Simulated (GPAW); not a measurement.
# Al₂Cu: near-edge structure at the Cu K edge

Al₂Cu (space group I4/mmm, No. 139), a = 4.061 Å and c = 5.702 Å. Nearest to the absorbing atom are eight Al at 2.48 Å. GPAW gave the spectrum, with LDA and dipole transitions into the empty bands. One of the 12 atoms of the repeated cell carries a core hole, and the excited electron sits in the lowest empty state. The lines are broadened by a Gaussian of 1.55 eV full width that widens to 3.5 eV at 25 eV.

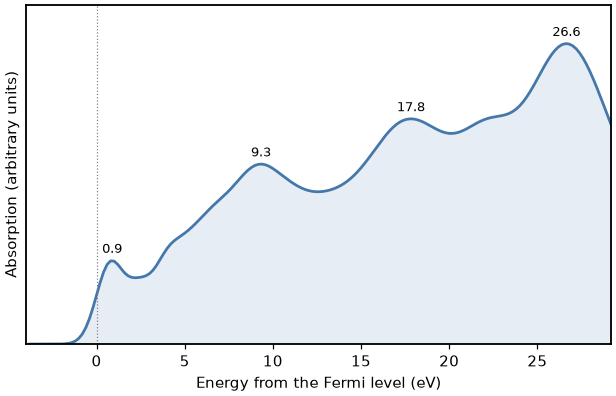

The strongest maximum lies 26.6 eV above the Fermi level; further maxima stand at 0.9 eV, 9.3 eV and 17.8 eV (28 %, 60 % and 75 % of its height). Half of the greatest height is reached at 7.3 eV. The cell is small for a core hole: its images are 5.7 Å away. The structure is taken as given: this run doesn't tell whether it is the form that the compound takes at room conditions.

Unless a measurement is named, the values are calculated.

What the underlying runs cost (GPAW, LDA, Al2Cu, cutoff 430 eV), all on 4 MPI ranks of Intel Xeon Platinum 8488C (Sapphire Rapids), shared host:

| run | atoms | k-mesh | spectrum's k-mesh | empty bands | core hole | wall time |
| --- | --- | --- | --- | --- | --- | --- |
| SCF | 3 | 9×9×9 | – | – | – | 8.7 s |
| core-level spectrum | 12 | 5×5×5 | 5×5×5 | 115 | XCH | 64 s |
